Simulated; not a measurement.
# Ta5O: from a guess to a relaxed structure, part 2 of 4

Aim: relax a trial structure of Ta5O and see where it ends.

DFT PBE, scalar-relativistic, plane waves, PAW. The steps go on from the part before.

## (4) Rough relaxation on the coarse mesh

Contents of input.yaml:

```yaml
crystal:
  lattice:
    - [2.85449708, 0.0, 0.0]
    - [0.0, 2.85449708, 0.0]
    - [0.0, 0.0, 12.09155772]
  atoms:
    - { symbol: Ta, position: [0.5, 0.5, 0.33448228] }
    - { symbol: Ta, position: [0.5, 0.5, 0.66551772] }
    - { symbol: Ta, position: [0.0, 0.0, 0.1759868] }
    - { symbol: Ta, position: [0.0, 0.0, 0.8240132] }
    - { symbol: Ta, position: [0.0, 0.0, 0.5] }
    - { symbol: O, position: [0.5, 0.5, 0.0] }
basis:
  ecutwfc: 420
kpoints:
  mp_grid: { grid: [6, 6, 2] }
hamiltonian:
  xc: pbe
scf:
  occupations: { method: gaussian, width: 0.1 }
  lower_state_search: "off"
output:
  forces: true
  stress: true
  eigenvalues: true
relax:
  adjacent_minimum: "off"
  f_tol: 0.04
  max_steps: 70
  cell: { stress_tol: 0.4 }
```

On the command line:

```
> dft run input.yaml --threads 1 --pin off --max-ram 2560MiB --backend cpu --events-out ev --progress --plain --runs-dir out
```

What it wrote:

```text
Warning: RAYON_NUM_THREADS=1 ignored (pool sized by the plan → 1); use --threads N
Engine: dft, x86_64-unknown-linux-gnu
Pseudopotentials: kind: paw
Pseudopotential: Ta, paw, valence charge 13, recommended cutoff 420 eV (normal), Ta.paw
Pseudopotential: O, paw, valence charge 6, recommended cutoff 420 eV (normal), O.paw
Functional definition: PBE
  parameter kappa = 0.804
  parameter beta = 0.06672455060314922
  exchange = pbe_x(kappa = kappa, mu = beta*pi^2/3)
  correlation = pbe_c(beta = beta)
Crystal: 6 atoms, lattice volume = 98.524 Å³
Basis set: ecut = 420 eV, 1957 PW (Γ), exchange–correlation on 40×40×162 points (8 copies of the dense FFT grid, shifted against one another)
Bands: 43, of which v1, the nominal top of the filled ones, is band 36 counted from 1 (35 counted from 0)
Symmetry: 16 space group operations
Space group: P4/mmm (ITA 123), of the structure as read, at distance tolerance 4.6e-5 Å
k-points: 20 of 72
Non-local potential: Ta, projectors of the file, l = 0: 3, l = 1: 2, l = 2: 2, l = 3: 1
Non-local potential: O, projectors of the file, l = 0: 2, l = 1: 2, l = 2: 1
PAW form: soft (Blöchl's): semilocal exchange-correlation on the pseudo side does not see the compensation charge
PAW one-centre angular grid: Ta, 590 points (default); XC on 64 Gauss nodes
PAW one-centre angular grid: O, 110 points (default); XC on 64 Gauss nodes
Initial density: superposition of atomic densities (neutral atoms: chi_scale 0, normalization atom), corrected by the library's trained network
Initial wavefunctions: pseudopotential atomic-orbital guess
Functional: x = pbe(κ = 0.804, μ = 0.2195149727645171), c = pbe(β = 0.06672455060314922)
SCF iter   1: F=—  HF=-50223.659887 eV  |F-HF|=—  |Δ(HF+E_count)|=         —  Δρ=1.35e-2  dr2=7.52e-1  ethr=1.77e-3  ⟨swp⟩=6.0  Hψ=3411  notcnv=0
preconditioner: auto → Kerker (q_TF=auto, 2.583 Å⁻¹)  [metal: Δε(μ)=0.019 eV  Ē_g=4.995 eV  σ=0.100 eV  W_gap=0.11  n_scr=28 (ndim 8)  ℏωp=20.8 eV  f_vac=0.000  D(μ)=7.20/eV (n_scr^D=84)]
SCF iter   2: F=—  HF=-50223.616298 eV  |F-HF|=—  |Δ(HF+E_count)|=   4.36e-2  Δρ=6.85e-3  dr2=2.12e-1  ethr=1.06e-3  ⟨swp⟩=1.1  Hψ=1022  notcnv=0  defer=1
SCF iter   3: F=—  HF=-50223.598489 eV  |F-HF|=—  |Δ(HF+E_count)|=   1.78e-2  Δρ=9.75e-4  dr2=4.15e-3  ethr=2.99e-4  ⟨swp⟩=1.8  Hψ=882  notcnv=0  defer=1
SCF iter   4: F=—  HF=-50223.598429 eV  |F-HF|=—  |Δ(HF+E_count)|=   6.01e-5  Δρ=4.46e-4  dr2=1.25e-3  ethr=5.84e-6  ⟨swp⟩=2.0  Hψ=1015  notcnv=0  defer=1
SCF iter   5: F=—  HF=-50223.598308 eV  |F-HF|=—  |Δ(HF+E_count)|=   1.22e-4  Δρ=1.38e-4  dr2=2.26e-4  ethr=1.77e-6  ⟨swp⟩=1.6  Hψ=879  notcnv=0  defer=1
SCF iter   6: F=—  HF=-50223.598286 eV  |F-HF|=—  |Δ(HF+E_count)|=   2.18e-5  Δρ=5.34e-5  dr2=1.90e-5  ethr=3.18e-7  ⟨swp⟩=1.8  Hψ=858  notcnv=0  defer=1
SCF iter   7: F=—  HF=-50223.598342 eV  |F-HF|=—  |Δ(HF+E_count)|=   5.59e-5  Δρ=1.90e-5  dr2=4.57e-7  ethr=2.67e-8  ⟨swp⟩=2.0  Hψ=1161  notcnv=0  defer=22
SCF iter   8: F=-50223.598342 eV  HF=-50223.598342 eV  |F-HF|=1.51e-8  |Δ(HF+E_count)|=   7.14e-9  Δρ=6.54e-6  dr2=4.56e-8  ethr=1.41e-10  ⟨swp⟩=10.6  Hψ=3863  notcnv=0
SCF 1 converged in 8 iterations: F = -50223.598342 eV  dr2 = 4.56e-8
relax step   1: F+E_penalty+E_count = -50223.59834163 eV  Δ(F+E_penalty+E_count) = +0.000e0 eV  max|allowed force component| = 5.014e0 eV/Å  Δτ_max = 0.0000 Å  P = +16.489 GPa  Ω = 98.524 Å³  (8 SCF iters, dr2 threshold 1.00e-7 eV, accepted)
Crystal: 6 atoms, lattice volume = 103.295 Å³
Basis set: ecut = 420 eV, 1989 PW (Γ), exchange–correlation on 40×40×162 points (8 copies of the dense FFT grid, shifted against one another)
Initial density: handed on by an earlier stage of this run
Initial wavefunctions: those handed on with the density
SCF iter   1: F=—  HF=-50226.611068 eV  |F-HF|=—  |Δ(HF+E_count)|=         —  Δρ=5.01e-2  dr2=3.55e1  ethr=3.10e-3  ⟨swp⟩=8.4  Hψ=3788  notcnv=0
preconditioner: auto → Kerker (q_TF=auto, 2.563 Å⁻¹)  [metal: Δε(μ)=0.032 eV  Ē_g=5.022 eV  σ=0.100 eV  W_gap=0.18  n_scr=28 (ndim 8)  ℏωp=20.3 eV  f_vac=0.000  D(μ)=6.59/eV (n_scr^D=76)]
SCF iter   2: F=—  HF=-50225.711324 eV  |F-HF|=—  |Δ(HF+E_count)|=   9.00e-1  Δρ=2.42e-2  dr2=8.79e0  ethr=3.10e-3  ⟨swp⟩=2.1  Hψ=1088  notcnv=0  defer=14
SCF iter   3: F=—  HF=-50225.399522 eV  |F-HF|=—  |Δ(HF+E_count)|=   3.12e-1  Δρ=4.19e-3  dr2=9.12e-2  ethr=3.10e-3  ⟨swp⟩=2.8  Hψ=1200  notcnv=0  defer=15
SCF iter   4: F=—  HF=-50225.390427 eV  |F-HF|=—  |Δ(HF+E_count)|=   9.09e-3  Δρ=1.67e-3  dr2=1.70e-2  ethr=1.29e-4  ⟨swp⟩=2.1  Hψ=1050  notcnv=0  defer=23
SCF iter   5: F=—  HF=-50225.387946 eV  |F-HF|=—  |Δ(HF+E_count)|=   2.48e-3  Δρ=8.46e-4  dr2=3.05e-3  ethr=2.39e-5  ⟨swp⟩=2.0  Hψ=1029  notcnv=0  defer=23
SCF iter   6: F=—  HF=-50225.387596 eV  |F-HF|=—  |Δ(HF+E_count)|=   3.50e-4  Δρ=3.77e-4  dr2=3.64e-4  ethr=4.30e-6  ⟨swp⟩=2.0  Hψ=1023  notcnv=0  defer=23
SCF iter   7: F=—  HF=-50225.387560 eV  |F-HF|=—  |Δ(HF+E_count)|=   3.57e-5  Δρ=1.05e-4  dr2=2.93e-5  ethr=5.12e-7  ⟨swp⟩=2.0  Hψ=1126  notcnv=0  defer=23
SCF iter   8: F=—  HF=-50225.387559 eV  |F-HF|=—  |Δ(HF+E_count)|=   1.34e-6  Δρ=2.77e-5  dr2=1.77e-6  ethr=4.12e-8  ⟨swp⟩=2.0  Hψ=1024  notcnv=0  defer=23
SCF iter   9: F=-50225.387559 eV  HF=-50225.387559 eV  |F-HF|=1.67e-8  |Δ(HF+E_count)|=   1.04e-7  Δρ=6.02e-6  dr2=5.90e-8  ethr=8.45e-10  ⟨swp⟩=10.2  Hψ=3681  notcnv=0
the search or the solves at the SCF's close seem to have found levels that the self-consistency loop had missed (the run counts 1). By its estimate they hold under 1e-12 electrons; where the run keeps them, the occupations were computed again with them
SCF 2 converged in 9 iterations: F = -50225.387559 eV  dr2 = 5.90e-8
relax step   2: F+E_penalty+E_count = -50225.38755910 eV  Δ(F+E_penalty+E_count) = -1.789e0 eV  max|allowed force component| = 2.707e0 eV/Å  Δτ_max = 0.1949 Å  P = -1.326 GPa  Ω = 103.295 Å³  energy of the carried Pulay correction = -5.242e-3 eV  (9 SCF iters, dr2 threshold 6.00e-7 eV, accepted)
Crystal: 6 atoms, lattice volume = 100.942 Å³
SCF iter   1: F=—  HF=-50226.735725 eV  |F-HF|=—  |Δ(HF+E_count)|=         —  Δρ=2.88e-2  dr2=5.86e0  ethr=3.10e-3  ⟨swp⟩=9.2  Hψ=3197  notcnv=0
preconditioner: auto → Kerker (q_TF=auto, 2.573 Å⁻¹)  [metal: Δε(μ)=0.054 eV  Ē_g=5.199 eV  σ=0.100 eV  W_gap=0.30  n_scr=28 (ndim 8)  ℏωp=20.6 eV  f_vac=0.000  D(μ)=6.15/eV (n_scr^D=68)]
SCF iter   2: F=—  HF=-50226.529427 eV  |F-HF|=—  |Δ(HF+E_count)|=   2.06e-1  Δρ=1.51e-2  dr2=1.33e0  ethr=3.10e-3  ⟨swp⟩=1.2  Hψ=1024  notcnv=0
SCF iter   3: F=—  HF=-50226.464579 eV  |F-HF|=—  |Δ(HF+E_count)|=   6.48e-2  Δρ=2.87e-3  dr2=2.77e-2  ethr=1.88e-3  ⟨swp⟩=1.9  Hψ=899  notcnv=0  defer=3
SCF iter   4: F=—  HF=-50226.463017 eV  |F-HF|=—  |Δ(HF+E_count)|=   1.56e-3  Δρ=1.51e-3  dr2=5.71e-3  ethr=3.90e-5  ⟨swp⟩=1.9  Hψ=986  notcnv=0  defer=13
SCF iter   5: F=—  HF=-50226.461855 eV  |F-HF|=—  |Δ(HF+E_count)|=   1.16e-3  Δρ=3.95e-4  dr2=1.20e-3  ethr=8.04e-6  ⟨swp⟩=2.0  Hψ=1175  notcnv=0  defer=20
SCF iter   6: F=—  HF=-50226.461697 eV  |F-HF|=—  |Δ(HF+E_count)|=   1.59e-4  Δρ=1.08e-4  dr2=1.01e-4  ethr=1.69e-6  ⟨swp⟩=1.9  Hψ=1047  notcnv=0  defer=26
SCF iter   7: F=—  HF=-50226.461707 eV  |F-HF|=—  |Δ(HF+E_count)|=   1.06e-5  Δρ=2.00e-5  dr2=1.44e-6  ethr=1.43e-7  ⟨swp⟩=1.8  Hψ=997  notcnv=0  defer=27
SCF iter   8: F=-50226.461707 eV  HF=-50226.461707 eV  |F-HF|=3.47e-8  |Δ(HF+E_count)|=   7.85e-8  Δρ=4.16e-6  dr2=4.47e-8  ethr=8.45e-10  ⟨swp⟩=9.8  Hψ=3481  notcnv=0
SCF 3 converged in 8 iterations: F = -50226.461707 eV  dr2 = 4.47e-8
relax step   3: F+E_penalty+E_count = -50226.46170705 eV  Δ(F+E_penalty+E_count) = -1.074e0 eV  max|allowed force component| = 1.685e0 eV/Å  Δτ_max = 0.1972 Å  P = -2.661 GPa  Ω = 100.942 Å³  energy of the carried Pulay correction = -2.688e-3 eV  (8 SCF iters, dr2 threshold 6.00e-7 eV, accepted)
[... 12 lines left out ...]
relax step   4: F+E_penalty+E_count = -50227.31662300 eV  Δ(F+E_penalty+E_count) = -8.549e-1 eV  max|allowed force component| = 9.894e-1 eV/Å  Δτ_max = 0.1934 Å  P = -2.154 GPa  Ω = 98.401 Å³  energy of the carried Pulay correction = +1.383e-4 eV  (8 SCF iters, dr2 threshold 6.00e-7 eV, accepted)
[... 13 lines left out ...]
relax step   5: F+E_penalty+E_count = -50227.37006773 eV  Δ(F+E_penalty+E_count) = -5.344e-2 eV  max|allowed force component| = 2.136e0 eV/Å  Δτ_max = 0.1951 Å  P = +2.072 GPa  Ω = 96.107 Å³  energy of the carried Pulay correction = +2.753e-3 eV  (8 SCF iters, dr2 threshold 6.00e-7 eV, accepted)
[... 12 lines left out ...]
relax step   6: F+E_penalty+E_count = -50227.61069868 eV  Δ(F+E_penalty+E_count) = -2.406e-1 eV  max|allowed force component| = 7.897e-2 eV/Å  Δτ_max = 0.1244 Å  P = +1.050 GPa  Ω = 96.280 Å³  energy of the carried Pulay correction = +2.554e-3 eV  (8 SCF iters, dr2 threshold 6.00e-7 eV, accepted)
[... 10 lines left out ...]
relax step   7: F+E_penalty+E_count = -50227.61487394 eV  Δ(F+E_penalty+E_count) = -4.175e-3 eV  max|allowed force component| = 2.994e-2 eV/Å  Δτ_max = 0.0041 Å  P = +0.079 GPa  Ω = 96.714 Å³  energy of the carried Pulay correction = +2.055e-3 eV  (6 SCF iters, dr2 threshold 6.00e-7 eV, accepted)
Basis set: ecut = 420 eV, 1917 PW (Γ), exchange–correlation on 40×40×180 points (8 copies of the dense FFT grid, shifted against one another)
Initial wavefunctions: pseudopotential atomic-orbital guess (no wavefunctions were taken with the density)
iter 1 solved again at ethr=2.50e-8 eV; its pass at ethr=3.10e-3 eV (dr2=1.77e-5 eV) is discarded
SCF iter   1: F=—  HF=-50227.614629 eV  |F-HF|=—  |Δ(HF+E_count)|=         —  Δρ=2.87e-4  dr2=4.05e-6  ethr=2.50e-8  ⟨swp⟩=3.4  Hψ=5799  notcnv=0
preconditioner: auto → Kerker (q_TF=auto, 2.591 Å⁻¹)  [metal: Δε(μ)=0.009 eV  Ē_g=5.972 eV  σ=0.100 eV  W_gap=0.05  n_scr=30 (ndim 8)  ℏωp=21.0 eV  f_vac=0.000  D(μ)=7.02/eV (n_scr^D=86)]
SCF iter   2: F=—  HF=-50227.614724 eV  |F-HF|=—  |Δ(HF+E_count)|=   9.55e-5  Δρ=1.47e-4  dr2=1.11e-6  ethr=5.71e-9  ⟨swp⟩=2.0  Hψ=958  notcnv=0
SCF iter   3: F=—  HF=-50227.614758 eV  |F-HF|=—  |Δ(HF+E_count)|=   3.32e-5  Δρ=3.91e-6  dr2=1.79e-8  ethr=1.57e-9  ⟨swp⟩=2.0  Hψ=1100  notcnv=0
SCF iter   4: F=—  HF=-50227.614758 eV  |F-HF|=—  |Δ(HF+E_count)|=   4.22e-9  Δρ=1.44e-6  dr2=6.35e-9  ethr=2.52e-11  ⟨swp⟩=2.0  Hψ=1099  notcnv=0
iter 5 did not close the SCF: its close was put off for the readings that it lacked (scf_convergence_deferred on its scf_iter line)
SCF iter   5: F=-50227.614758 eV  HF=-50227.614758 eV  |F-HF|=3.64e-11  |Δ(HF+E_count)|=  1.38e-10  Δρ=4.35e-7  dr2=2.11e-10  ethr=8.94e-12  ⟨swp⟩=2.0  Hψ=1103  notcnv=0
SCF iter   6: F=-50227.614758 eV  HF=-50227.614758 eV  |F-HF|=7.28e-12  |Δ(HF+E_count)|=  8.00e-11  Δρ=1.00e-7  dr2=1.20e-11  ethr=1.00e-12  ⟨swp⟩=2.8  Hψ=2482  notcnv=0
SCF 8 converged in 6 iterations: F = -50227.614758 eV  dr2 = 1.20e-11
relax step   8: F+E_penalty+E_count = -50227.61475761 eV  Δ(F+E_penalty+E_count) = +1.163e-4 eV  max|allowed force component| = 3.060e-2 eV/Å  Δτ_max = 0.0000 Å  P = +0.057 GPa  Ω = 96.714 Å³  stress off target by 2.69e-1 GPa  SCF on the basis re-selected at this cell (its energy is not comparable with the rows above)  (6 SCF iters)
basis re-selected at this cell: Δ(F+E_penalty+E_count) = +1.163e-4 eV, ΔP = -0.022 GPa vs the last step (what re-selecting the basis moved, of the pressure what is left beyond the Pulay correction that the steps carried, after the strain that the cell walked since its last selection, with what the two solves' SCF thresholds leave and, on support functions, any second-order correction that the steps lacked; it is no measure of the basis error at this ecutwfc). The dense FFT grid was sized anew with the basis: this SCF ran on 20×20×90 points, the steps before it on 20×20×81, so part of this shift can come from that change (see relax.cell in the input reference). This SCF's stress stands 2.69e-1 GPa from its target on what of the cell is left free (relax.cell.stress_tol is 4.00e-1 GPa) and its largest allowed force component is 3.06e-2 eV/Å (relax.f_tol is 4.00e-2 eV/Å): within both
SCF converged after 6 iterations
Free energy (F): -50227.614758 eV
Harris-Foulkes:  -50227.614758 eV  (|F-HF|=7.28e-12)
Internal energy: -50227.579648 eV  (E = F + TS)
E sigma→0 (E₀):  -50227.597203 eV
Entropy (-TS):   -0.035109 eV (-5.852 meV/atom)
Fermi energy:    18.521573 eV
--- Per-component energies (eV) ---
  E_band       = -510.460796
  E_kinetic    = 2003.645089
  E_local      = -3060.755690  (includes V_loc(G=0)·N_el)
  E_nonlocal   = 122.013731
  E_hartree    = 1068.984271
  E_xc         = -1165.657167
  E_vxc        = -1113.910119  (∫ρ·V_xc dr)
  E_paw        = -42140.427742  (= ΣΔE_a)
  E_vpaw       = -599.425371  (= ΣTr[D̂ρ^β])
  E_aug_tail   = 0.003061  (compensation charges beyond the density's cutoff)
  E_ewald      = -7055.385202
  E_smearing   = -0.035109  (= −TS)
  E_closure    = 0.000000  (closes the sum)
  Σ components = -50227.614758   (vs F -50227.614758, Δ=0.00e0)
--- Forces (eV/Å), atoms counted from 1 ---
  atom   1  Ta    -0.00000000     0.00000000     0.01204473
  atom   2  Ta     0.00000000     0.00000000    -0.01204473
  atom   3  Ta     0.00000000     0.00000000    -0.03060071
  atom   4  Ta     0.00000000     0.00000000     0.03060071
  atom   5  Ta     0.00000000     0.00000000     0.00000000
  atom   6  O     -0.00000000    -0.00000000     0.00000000
  max |Σ_I F_I| component: 3.47e-18 eV/Å
--- Stress (GPa, compression-positive) ---
        0.219424       0.000000       0.000000
        0.000000       0.219424       0.000000
        0.000000       0.000000      -0.269310
  P = ⅓ Tr σ = 0.0565 GPa (0.565 kbar)
--- Band table (eV; the first three rows and the last of 20) ---
  k-point 0: bands = ["-49.5363", "-49.5235", "-48.7735", "-48.7664", "-48.6789", "-16.3634", "-16.1043", "-15.5615", "-15.5615", "-15.5391", "-15.5391", "-15.5346", "-15.2915", "-14.9741", "-14.8266", "-14.8266", "-14.7897", "-14.7897", "-14.6785", "-14.6785", "-2.0279", "10.0452", "10.9583", "12.5866", "13.3677", "13.8719", "13.8719", "14.1152", "15.2415", "15.5524", "16.0340", "16.5271", "16.8138", "17.1203", "17.3565", "18.7329", "19.3435", "19.5994", "20.4846", "20.4846", "21.0996", "21.0996", "21.5200"]
  k-point 1: bands = ["-49.5363", "-49.5236", "-48.7735", "-48.7665", "-48.6790", "-16.3664", "-16.0962", "-15.5615", "-15.5615", "-15.5545", "-15.5391", "-15.5391", "-15.2702", "-14.9805", "-14.8264", "-14.8264", "-14.7899", "-14.7899", "-14.6784", "-14.6784", "-2.0279", "9.9687", "11.3391", "11.9562", "13.7410", "13.8717", "13.8717", "14.1291", "15.2963", "15.4379", "16.1622", "16.4552", "16.7059", "17.3965", "17.4062", "18.5689", "18.6508", "20.0104", "20.5432", "20.5432", "20.9701", "20.9701", "21.8379"]
  k-point 2: bands = ["-49.5181", "-49.5055", "-48.7541", "-48.7487", "-48.6627", "-16.3181", "-16.0627", "-15.8565", "-15.8250", "-15.5365", "-15.5150", "-15.4874", "-15.2917", "-15.0831", "-15.0810", "-14.9401", "-14.9310", "-14.7971", "-14.7676", "-14.6628", "-1.8762", "10.6641", "11.5643", "12.6114", "13.1498", "13.9545", "14.3047", "14.8373", "15.9184", "16.0934", "16.6535", "16.7179", "17.2258", "17.4009", "17.9636", "17.9806", "18.9430", "19.5903", "19.9780", "20.4106", "20.7480", "20.9178", "21.6335"]
  k-point 19: bands = ["-49.3926", "-49.3809", "-48.6248", "-48.6247", "-48.5438", "-16.4732", "-16.4732", "-16.4374", "-16.4374", "-16.0230", "-15.8001", "-15.7600", "-15.7600", "-15.6767", "-15.6767", "-15.5240", "-15.5240", "-15.1018", "-15.1001", "-15.0159", "-1.0269", "10.9287", "10.9287", "11.3235", "14.4807", "14.7308", "14.7529", "15.3753", "15.8611", "15.8611", "16.4220", "16.4220", "18.0892", "18.5135", "18.5300", "18.5300", "19.8881", "19.8881", "20.9895", "21.3835", "23.1479", "23.1479", "23.4074"]
--- Relaxed structure (7 steps of the walk, 7 accepted, 1 SCFs on fresh bases) ---
  F+E_penalty+E_count = -50227.61475761 eV   max|allowed force component| = 3.060e-2 eV/Å   (the final SCF, on the basis selected at the relaxed cell)
  cell:  # Å, volume = 96.7142 Å³
    - [2.780764970744293, -6.844222404104237e-34, 0.0]
    - [-2.083024209944768e-34, 2.780764970744293, 0.0]
    - [0.0, 0.0, 12.507247890072]
  atoms:
    - { symbol: Ta, position: [0.5, 0.5, 0.3082042781959588] }
    - { symbol: Ta, position: [0.5, 0.5, 0.6917957218040411] }
    - { symbol: Ta, position: [-6.887565234066745e-35, -1.6041701680364636e-34, 0.1216560668842292] }
    - { symbol: Ta, position: [-2.37550719297404e-34, -5.183244245024719e-35, 0.8783439331157709] }
    - { symbol: Ta, position: [-2.5020134931915925e-34, 5.148103606075397e-35, 0.5] }
    - { symbol: O, position: [0.5, 0.5, 3.825751302183326e-19] }
```

Run time: 95 s. Hardware: 1 thread of AMD EPYC (Zen 3), shared host; peak memory 0.41 GiB.

The steps of the relaxation:

| step | energy from step 1 (eV/cell) | largest force component (eV/Å) | pressure (GPa) | volume (Å³) |
| --- | --- | --- | --- | --- |
| 1 | 0.0000 | 5.0137 | 16.49 | 98.52 |
| 2 | -1.7892 | 2.7068 | -1.33 | 103.30 |
| 3 | -2.8634 | 1.6852 | -2.66 | 100.94 |
| 4 | -3.7183 | 0.9894 | -2.15 | 98.40 |
| 5 | -3.7717 | 2.1360 | 2.07 | 96.11 |
| 6 | -4.0124 | 0.0790 | 1.05 | 96.28 |
| 7 | -4.0165 | 0.0299 | 0.08 | 96.71 |
| 8 | -4.0164 | 0.0306 | 0.06 | 96.71 |

Step 1 is the start. Step 8 repeats the geometry before it on a plane-wave basis chosen anew for that cell, so its energy need not be comparable with the rows above.

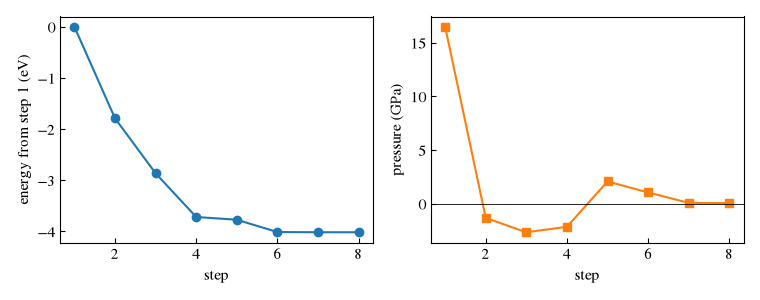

Energy and pressure along the relaxation.

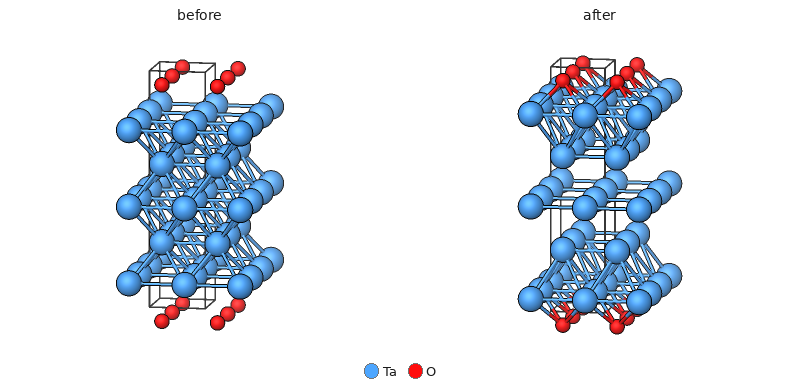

Before and after, at one scale.

|  | before | after | change |
| --- | --- | --- | --- |
| a (Å) | 2.854 | 2.781 | -2.6 % |
| b (Å) | 2.854 | 2.781 | -2.6 % |
| c (Å) | 12.092 | 12.507 | +3.4 % |
| volume (Å³/atom) | 16.42 | 16.12 | -1.8 % |
| shortest distance (Å) | 2.783 | 2.486 | -10.7 % |
| space group (0.01 Å) | P4/mmm | P4/mmm | same |

The run keeps the 16 symmetry operations of the start, so it could not have lowered the symmetry.

## (5) Spin check on a coarse mesh

Contents of input.yaml:

```yaml
crystal:
  lattice:
    - [2.7807649707, 0.0, 0.0]
    - [0.0, 2.7807649707, 0.0]
    - [0.0, 0.0, 12.5072478901]
  atoms:
    - { symbol: Ta, position: [0.5, 0.5, 0.3082042782], spin: 1.0 }
    - { symbol: Ta, position: [0.5, 0.5, 0.6917957218], spin: 1.0 }
    - { symbol: Ta, position: [0.0, 0.0, 0.1216560669], spin: 1.0 }
    - { symbol: Ta, position: [0.0, 0.0, 0.8783439331], spin: 1.0 }
    - { symbol: Ta, position: [0.0, 0.0, 0.5], spin: 1.0 }
    - { symbol: O, position: [0.5, 0.5, 0.0] }
basis:
  ecutwfc: 420
kpoints:
  mp_grid: { grid: [6, 6, 2] }
hamiltonian:
  xc: pbe
scf:
  occupations: { method: gaussian, width: 0.1 }
  lower_state_search: "off"
output:
  forces: true
  stress: true
  eigenvalues: true
  populations: true
magnetization:
  spin_polarized: true
```

On the command line:

```
> dft run input.yaml --threads 1 --pin off --max-ram 2560MiB --backend cpu --events-out ev --progress --plain --runs-dir out
```

What it wrote, cut to the lines that bear on the results:

```text
[...]
SCF converged after 18 iterations
Magnetization: -0.0000 μB (35.5000 up, 35.5000 down)
Absolute magnetization: 0.0000 μB (∫|ρ↑−ρ↓|, with the PAW one-centre terms)
Spin contamination: 0.0000 ħ² per cell (⟨S²⟩ above its minimum at these occupations)
[...]
        0.000000       0.219429       0.000000
        0.000000       0.000000      -0.269310
  P = ⅓ Tr σ = 0.0565 GPa (0.565 kbar)
--- Band table (eV; the first three rows and the last of 40) ---
[...]
--- Löwdin populations: 6 sites ---
  site symbol       q [e]    m [muB]
     0     Ta     12.8429    -0.0000
     1     Ta     12.8429    -0.0000
     2     Ta     12.5911    -0.0000
     3     Ta     12.5911    -0.0000
     4     Ta     12.9167     0.0000
     5      O      6.7192     0.0000
  spilling = 0.006985 (of n_electrons = 71.000000)
```

Wall time 45 s (1 thread of AMD EPYC (Zen 3), shared host); peak memory 0.45 GiB.

Per atom:

| atom | Löwdin electrons |
| --- | --- |
| Ta1 | 12.84 |
| Ta2 | 12.84 |
| Ta3 | 12.59 |
| Ta4 | 12.59 |
| Ta5 | 12.92 |
| O6 | 6.72 |

The Löwdin counts miss 0.50 of the 71 electrons, which the atomic orbitals do not span, so they are no charges.

The same cell is solved with trial moments on Ta. The largest site moment that stays is 0.00 μB and the cell's total 0.00 μB. The workflow keeps spin only above 0.25 μB on a site, so the next run goes without spin.

[end of part 2 of 4]
